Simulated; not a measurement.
Dielectric-response calculation, with input and output: CsCdN$_{3}$O$_{6}$

CsCdN$_{3}$O$_{6}$ (R3, 11 atoms in the cell), computed with DFT, PBE, plane-wave PAW, default files, scalar-relativistic, no spin polarisation.

It belongs to a series of runs on one base structure; here: electronic dielectric tensor. Figures and captions count atoms from 1; the log counts them from 0 in places.

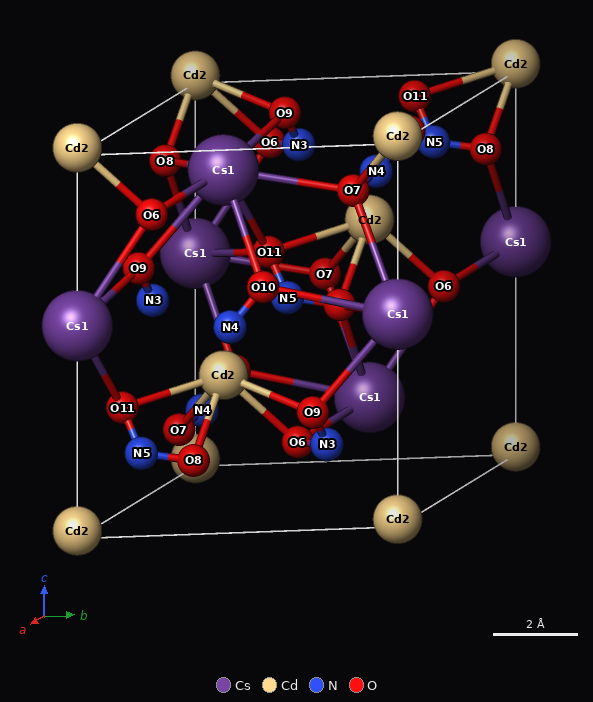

*The structure (ball-and-stick view of the cell 3 times as large as that of the calculation, set on its symmetry axes, seen slightly off an axis; atoms are numbered from 1 in the order of the input).*

## The input
```yaml
crystal:
  lattice:
    - [3.86525, 2.231603128, 3.139]
    - [-3.86525, 2.231603128, 3.139]
    - [0.0, -4.463206256, 3.139]
  atoms:
    - { symbol: Cs, position: [0.5556034071, 0.5556034071, 0.5556034071] }
    - { symbol: Cd, position: [0.0199987972, 0.0199987972, 0.0199987972] }
    - { symbol: "N", position: [0.0399690111, 0.0712222729, 0.472147808] }
    - { symbol: "N", position: [0.472147808, 0.0399690111, 0.0712222729] }
    - { symbol: "N", position: [0.0712222729, 0.472147808, 0.0399690111] }
    - { symbol: O, position: [0.850569457, 0.06632925, 0.6043421862] }
    - { symbol: O, position: [0.6043421862, 0.850569457, 0.06632925] }
    - { symbol: O, position: [0.06632925, 0.6043421862, 0.850569457] }
    - { symbol: O, position: [0.2404380168, 0.0682813382, 0.5819984556] }
    - { symbol: O, position: [0.5819984556, 0.2404380168, 0.0682813382] }
    - { symbol: O, position: [0.0682813382, 0.5819984556, 0.2404380168] }
kpoints:
  mp_grid: { grid: [4, 4, 4] }
scf:
  occupations: { method: fixed }
hamiltonian:
  xc: pbe
  pseudopotentials: { kind: paw }
output:
  forces: true
dielectric:
  field_mesh: kpoints
```

Machine: 1 thread of Arm Neoverse V1, 24 GiB of memory available, shared host.

Run as:
```bash
dft run input.yaml --threads 1 --pin off --max-ram 3072MiB --backend cpu --events-out ev --progress --plain --runs-dir out
```

## Output
```
Engine: dft, aarch64-unknown-linux-gnu
Pseudopotentials: kind: paw
Pseudopotential: Cs, paw, valence charge 9, recommended cutoff 420 eV (normal), Cs.paw
Pseudopotential: Cd, paw, valence charge 20, recommended cutoff 420 eV (normal), Cd.paw
Pseudopotential: N, paw, valence charge 5, recommended cutoff 420 eV (normal), N.paw
Pseudopotential: O, paw, valence charge 6, recommended cutoff 420 eV (normal), O.paw
Functional definition: PBE
  parameter kappa = 0.804
  parameter beta = 0.06672455060314922
  exchange = pbe_x(kappa = kappa, mu = beta*pi^2/3)
  correlation = pbe_c(beta = beta)
Crystal: 11 atoms, lattice volume = 162.457 Å³
Basis set: ecut = 420 eV, 3173 PW (Γ), exchange–correlation on 80×80×80 points (8 copies of the dense FFT grid, shifted against one another)
Bands: 51, of which v1, the nominal top of the filled ones, is band 40 counted from 1 (39 counted from 0)
Symmetry: 3 space group operations
k-points: 36 of 64 (irreducible under 1 space group operation, time reversal used)
Non-local potential: Cs, projectors of the file, l = 0: 3, l = 1: 2, l = 2: 2, l = 3: 2
Non-local potential: Cd, projectors of the file, l = 0: 3, l = 1: 2, l = 2: 2, l = 3: 1
Non-local potential: N, projectors of the file, l = 0: 2, l = 1: 2, l = 2: 1
Non-local potential: O, projectors of the file, l = 0: 2, l = 1: 2, l = 2: 1
PAW form: soft (Blöchl's): semilocal exchange-correlation on the pseudo side does not see the compensation charge
PAW one-centre angular grid: Cs, 194 points (default); XC on 64 Gauss nodes
PAW one-centre angular grid: Cd, 590 points (default); XC on 64 Gauss nodes
PAW one-centre angular grid: N, 110 points (default); XC on 64 Gauss nodes
PAW one-centre angular grid: O, 110 points (default); XC on 64 Gauss nodes
Initial density: superposition of atomic densities (neutral atoms: chi_scale 0, normalization atom), corrected by the library's trained network
Initial wavefunctions: pseudopotential atomic-orbital guess
Functional: x = pbe(κ = 0.804, μ = 0.2195149727645171), c = pbe(β = 0.06672455060314922)
SCF iter   1: F=—  HF=-18474.262124 eV  |F-HF|=—  |Δ(HF+E_count)|=         —  Δρ=2.04e-3  dr2=4.30e-3  ethr=1.77e-3  ⟨swp⟩=4.6  Hψ=6550  notcnv=0  defer=289
preconditioner: auto → Resta (q_TF=auto, 2.424 Å⁻¹)  ε∞=3.7  [insulator: Δε(μ)=2.350 eV  Ē_g=14.968 eV  n_scr=32 (ndim 8)  ℏωp=24.7 eV  f_vac=0.082  ε∞_Penn≈3.7]
SCF iter   2: F=—  HF=-18474.264583 eV  |F-HF|=—  |Δ(HF+E_count)|=   2.46e-3  Δρ=1.06e-3  dr2=1.37e-3  ethr=5.37e-6  ⟨swp⟩=2.0  Hψ=3380  notcnv=0  defer=323
SCF iter   3: F=—  HF=-18474.265924 eV  |F-HF|=—  |Δ(HF+E_count)|=   1.34e-3  Δρ=8.15e-4  dr2=1.07e-3  ethr=1.71e-6  ⟨swp⟩=2.0  Hψ=2953  notcnv=0  defer=323
SCF iter   4: F=—  HF=-18474.265754 eV  |F-HF|=—  |Δ(HF+E_count)|=   1.70e-4  Δρ=1.97e-4  dr2=7.90e-5  ethr=1.33e-6  ⟨swp⟩=2.8  Hψ=2869  notcnv=0  defer=322
SCF iter   5: F=—  HF=-18474.265739 eV  |F-HF|=—  |Δ(HF+E_count)|=   1.44e-5  Δρ=7.61e-5  dr2=1.10e-5  ethr=9.87e-8  ⟨swp⟩=2.8  Hψ=2820  notcnv=0  defer=252
SCF iter   6: F=—  HF=-18474.265737 eV  |F-HF|=—  |Δ(HF+E_count)|=   2.44e-6  Δρ=3.24e-5  dr2=1.27e-6  ethr=1.38e-8  ⟨swp⟩=2.2  Hψ=2640  notcnv=0  defer=252
SCF iter   7: F=—  HF=-18474.265734 eV  |F-HF|=—  |Δ(HF+E_count)|=   3.26e-6  Δρ=2.43e-5  dr2=7.71e-7  ethr=1.59e-9  ⟨swp⟩=2.0  Hψ=2880  notcnv=0  defer=252
SCF iter   8: F=—  HF=-18474.265734 eV  |F-HF|=—  |Δ(HF+E_count)|=   1.20e-7  Δρ=5.19e-6  dr2=2.64e-8  ethr=9.64e-10  ⟨swp⟩=2.0  Hψ=2880  notcnv=0  defer=252
SCF iter   9: F=—  HF=-18474.265734 eV  |F-HF|=—  |Δ(HF+E_count)|=   3.27e-8  Δρ=1.40e-6  dr2=1.94e-9  ethr=3.30e-11  ⟨swp⟩=2.0  Hψ=2664  notcnv=0  defer=252
SCF iter  10: F=—  HF=-18474.265734 eV  |F-HF|=—  |Δ(HF+E_count)|=   3.80e-9  Δρ=3.37e-7  dr2=1.30e-10  ethr=2.43e-12  ⟨swp⟩=2.0  Hψ=2988  notcnv=0  defer=252
SCF iter  11: F=-18474.265734 eV  HF=-18474.265734 eV  |F-HF|=2.18e-11  |Δ(HF+E_count)|=  2.80e-10  Δρ=1.01e-7  dr2=1.15e-11  ethr=1.00e-12  ⟨swp⟩=14.9  Hψ=10209  notcnv=0
SCF 1 converged in 11 iterations: F = -18474.265734 eV  dr2 = 1.15e-11
  greatest PAW one-centre occupation: 1.000 electrons in one spin orbital (limit 2), on the Cd atom at site 1 (counted from 0), in its partial waves of l = 0
```

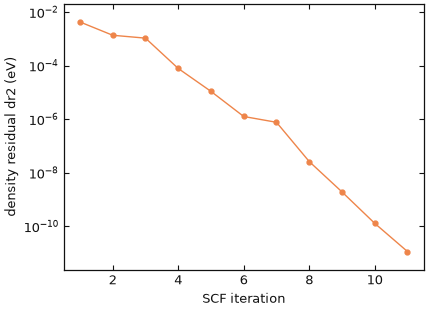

*Convergence of the self-consistent field: density residual dr2 against the SCF iteration.*

The residual falls at every step.

```
NSCF: frozen V_eff on 2 k-points
DFPT response loops at Γ: preconditioner auto → Resta (q_TF=auto, 2.424 Å⁻¹)  ε∞=5.0 (no band partly filled); β = 1.00, the filter's whole step (`scf.mixing.beta` (0.50) is not read by the response loops at its default; to damp them type it under 1.00, their step now; it binds the ground state too); Broyden in place of MSR1
SCF converged after 11 iterations
Free energy (F): -18474.265734 eV
Harris-Foulkes:  -18474.265734 eV  (|F-HF|=2.18e-11)
Internal energy: -18474.265734 eV  (E = F + TS)
E sigma→0 (E₀):  -18474.265734 eV
Fermi energy:    4.771757 eV
--- Per-component energies (eV) ---
  E_band       = -823.937166
  E_kinetic    = 2079.335033
  E_local      = -8341.475166  (includes V_loc(G=0)·N_el)
  E_nonlocal   = 494.275317
  E_hartree    = 3453.285839
  E_xc         = -964.775385
  E_vxc        = -1129.270287  (∫ρ·V_xc dr)
  E_paw        = -10479.817932  (= ΣΔE_a)
  E_vpaw       = -833.388448  (= ΣTr[D̂ρ^β])
  E_aug_tail   = 0.014739  (compensation charges beyond the density's cutoff)
  E_ewald      = -4715.108179
  E_smearing   = -0.000000  (= −TS)
  E_closure    = 0.000000  (closes the sum)
  Σ components = -18474.265734   (vs F -18474.265734, Δ=0.00e0)
--- Forces (eV/Å), atoms counted from 1 ---
  atom   1  Cs    -0.00000000    -0.00000000    -0.00016303
  atom   2  Cd    -0.00000000     0.00000000    -0.00525296
  atom   3  N      0.00681271    -0.00504287     0.00865656
  atom   4  N      0.00096090     0.00842142     0.00865656
  atom   5  N     -0.00777361    -0.00337855     0.00865656
  atom   6  O     -0.00136353     0.00428107     0.00022523
  atom   7  O     -0.00302575    -0.00332139     0.00022523
  atom   8  O      0.00438928    -0.00095968     0.00022523
  atom   9  O     -0.00616777     0.00097715    -0.00707502
  atom  10  O      0.00223765    -0.00583002    -0.00707502
  atom  11  O      0.00393012     0.00485287    -0.00707502
  max |Σ_I F_I| component: 4.32e-6 eV/Å
--- Band table (eV; the first three rows and the last of 36) ---
  k-point 0: bands = ["-96.0537", "-57.1516", "-57.1516", "-57.1268", "-20.0049", "-19.8691", "-19.8691", "-15.4534", "-15.4349", "-15.4349", "-14.8245", "-5.7022", "-5.7022", "-5.6560", "-2.8706", "-2.8706", "-2.8317", "-2.5878", "-2.5878", "-2.5838", "-2.2026", "-2.2026", "-2.1745", "-1.8469", "-1.8469", "-1.5536", "-1.4645", "-1.4645", "-1.1244", "-1.1097", "-1.1097", "1.6473", "2.1193", "2.2190", "2.2190", "3.3366", "3.3931", "3.3931", "4.7718", "4.7718", "7.3299", "7.3299", "7.3970", "9.7766", "11.3001", "11.7326", "11.7326", "13.1181", "13.1181", "13.3792", "13.5670"]
  k-point 1: bands = ["-96.0537", "-57.1516", "-57.1516", "-57.1268", "-19.9857", "-19.8844", "-19.8679", "-15.4698", "-15.4432", "-15.4364", "-14.8052", "-5.8007", "-5.7112", "-5.5897", "-3.0521", "-2.8748", "-2.7878", "-2.7419", "-2.5907", "-2.4565", "-2.2639", "-2.1478", "-2.0250", "-1.8540", "-1.6920", "-1.5748", "-1.5581", "-1.3509", "-1.2882", "-1.1542", "-1.0247", "2.0259", "2.1467", "2.3155", "2.3622", "3.2188", "3.3484", "3.3641", "4.3779", "4.7695", "7.2272", "7.2891", "7.3437", "9.5905", "11.5605", "12.0012", "12.1461", "12.6891", "13.0495", "13.3051", "13.4866"]
  k-point 2: bands = ["-96.0537", "-57.1516", "-57.1516", "-57.1268", "-19.9559", "-19.9104", "-19.8667", "-15.4930", "-15.4422", "-15.4391", "-14.7874", "-5.8725", "-5.7374", "-5.5271", "-3.1793", "-2.9873", "-2.8300", "-2.7094", "-2.5425", "-2.3655", "-2.1909", "-1.9757", "-1.9334", "-1.8817", "-1.7659", "-1.7038", "-1.5652", "-1.4601", "-1.2524", "-1.1831", "-0.9287", "2.1544", "2.4239", "2.5048", "2.6981", "3.0824", "3.3022", "3.3447", "3.7222", "4.7643", "7.1356", "7.2410", "7.2865", "9.4342", "11.6761", "12.3094", "12.4007", "12.8096", "13.2457", "13.4347", "13.4504"]
  k-point 35: bands = ["-96.0537", "-57.1516", "-57.1516", "-57.1268", "-19.9110", "-19.9002", "-19.9002", "-15.4655", "-15.4613", "-15.4613", "-14.8242", "-6.1097", "-5.5124", "-5.5124", "-3.1989", "-3.1989", "-3.1643", "-2.7992", "-2.7992", "-2.4928", "-2.0503", "-1.9481", "-1.9481", "-1.9017", "-1.9017", "-1.8304", "-1.1414", "-1.1083", "-1.1083", "-0.4397", "-0.4397", "1.7465", "2.4217", "2.4217", "2.7399", "2.9346", "2.9346", "3.9327", "3.9327", "4.0626", "7.1581", "7.3029", "7.3029", "8.4774", "12.0119", "12.0119", "12.2136", "13.8037", "13.8037", "14.0293", "14.0293"]
--- Dielectric response (ions clamped): 2 representative field directions + reference, on 36 of 64 k-points (Σ response iterations 25) ---
  k mesh reduced under 1 symmetry operation, with k and −k counted as one. Each operation leaves every solved perturbation unchanged. A smaller set is not considered because the run solves the response to a homogeneous field
  ε∞ (high-frequency dielectric tensor):
        3.073271     0.000000     0.000000
       -0.000000     3.073271    -0.000000
        0.000000     0.000000     3.058532
  Born effective charges Z* (e; rows j = field, columns β = displacement):
    site 0:
         1.40670   -0.00235    0.00000
         0.00235    1.40670    0.00000
         0.00000    0.00000    1.42431
    site 1:
         2.42822    0.04047    0.00000
        -0.04047    2.42822   -0.00000
         0.00000    0.00000    2.40944
    site 2:
         1.21996    0.89626    0.94086
         0.79802    0.63265    0.78232
         1.04888    0.44408    0.68139
    site 3:
         1.51312   -0.62876   -1.14794
        -0.72700    0.33948    0.42365
        -0.90902    0.68632    0.68139
    site 4:
         0.04583   -0.12014    0.20708
        -0.21838    1.80677   -1.20597
        -0.13986   -1.13039    0.68139
    site 5:
        -1.12790   -0.96150   -0.10395
        -0.29595   -1.43329    0.10317
        -0.50396   -0.43802   -0.70838
    site 6:
        -1.90143   -0.15065   -0.03737
         0.51490   -0.65975   -0.14161
         0.63132   -0.21743   -0.70838
    site 7:
        -0.81245    0.11382    0.14132
         0.77938   -1.74873    0.03844
        -0.12736    0.65546   -0.70838
    site 8:
        -1.11819    0.07848   -0.83043
        -0.46342   -0.72984   -0.49211
        -0.56655    0.31725   -1.25092
    site 9:
        -0.99361    0.53535    0.84140
        -0.00655   -0.85442   -0.47311
         0.00852   -0.64927   -1.25092
    site 10:
        -0.66024    0.19903   -0.01097
        -0.34288   -1.18779    0.96523
         0.55802    0.33202   -1.25092
  Z* charge neutrality: 5.193e-5 e pre-enforcement
  k-mesh period / interband length: 21.8 Å / 1.21 Å = 18.10 at k = (-0.5000, -0.5000, -0.5000), direct gap 3.095 eV — 14 or more, which is no proof of convergence
```

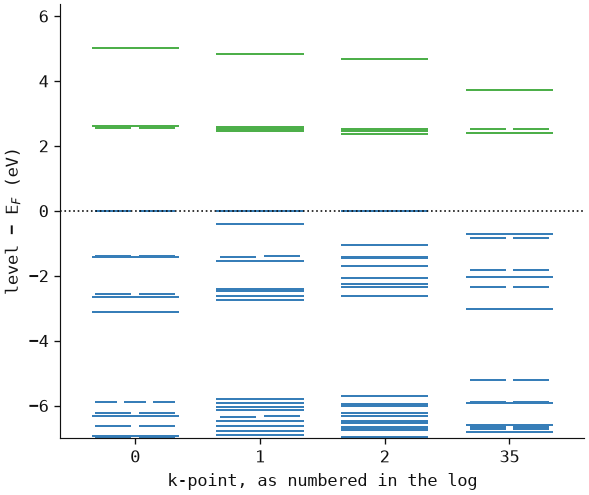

*Kohn–Sham levels near the Fermi level (dotted) at the few k-points that the log prints; levels within 0.02 eV of each other stand side by side.*

Among these points the highest filled and lowest empty levels are 2.36 eV apart, which is the gap on the mesh.

## Key numbers

- outcome: converged
- space group (tolerance 0.01 Å): R3 (146)
- electrons treated: 80
- free energy: −18474.2657 eV
- Fermi energy: 4.772 eV
- gap on the k-point mesh: 2.36 eV
- largest force (length of the vector): 0.012 eV/Å
- ε∞ (xx, yy, zz): 3.07, 3.07, 3.06
- Born charges (mean of the diagonal): Cd2 (2.42 e); Cs1 (1.41 e); O6, O7, O8 (−1.09 e); O9, O10, O11 (−1.03 e); all 3 N atoms (0.84 e)
- wall time: 5.2 min
- peak memory: 1.2 GiB
